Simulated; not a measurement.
# Phonon branches of LiH

LiH in the cubic space group Fm3̄m, a = 4.007 Å. The phonons were computed with PBE by linear response on a 4 × 4 × 4 mesh of wavevectors. The density of states is smoothed a little.

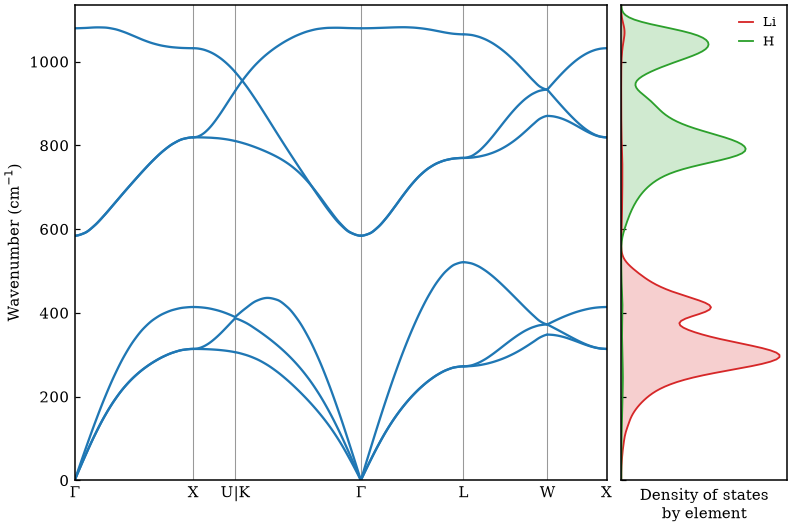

**How many atoms does the primitive cell hold, judging by the number of branches?** Two: there are 6 branches, three for each atom.

**What is the widest gap in the spectrum on these lines?** It runs from 521 to 584 cm⁻¹, with three branches below it.

**Which of the acoustic branches coincide along a line from Γ?** Along Γ–X, for example, the two lowest branches coincide: they are the transverse acoustic pair, which reaches 314 cm⁻¹ at X.

**What do the slopes of the acoustic branches at Γ tell?** The slopes of the acoustic branches next to Γ give speeds of sound towards X of 7.9 km/s for the two transverse waves and 9.8 km/s for the longitudinal one.

Under the gap Li carries nearly 100 % of the kinetic energy, over it H carries nearly 100 %. The LO–TO splitting is included. It puts the highest mode at Γ, approached from X, at 1080 cm⁻¹; without it all modes there would lie at 584 cm⁻¹ or below.

Cost of the run (DFPT phonons, PBE, LiH, 2 atoms, k-mesh 8×8×8, cutoff 1006.8 eV, q-mesh 4×4×4): 28 s of wall time on 2 threads of Intel Xeon Platinum 8488C (Sapphire Rapids), shared host.
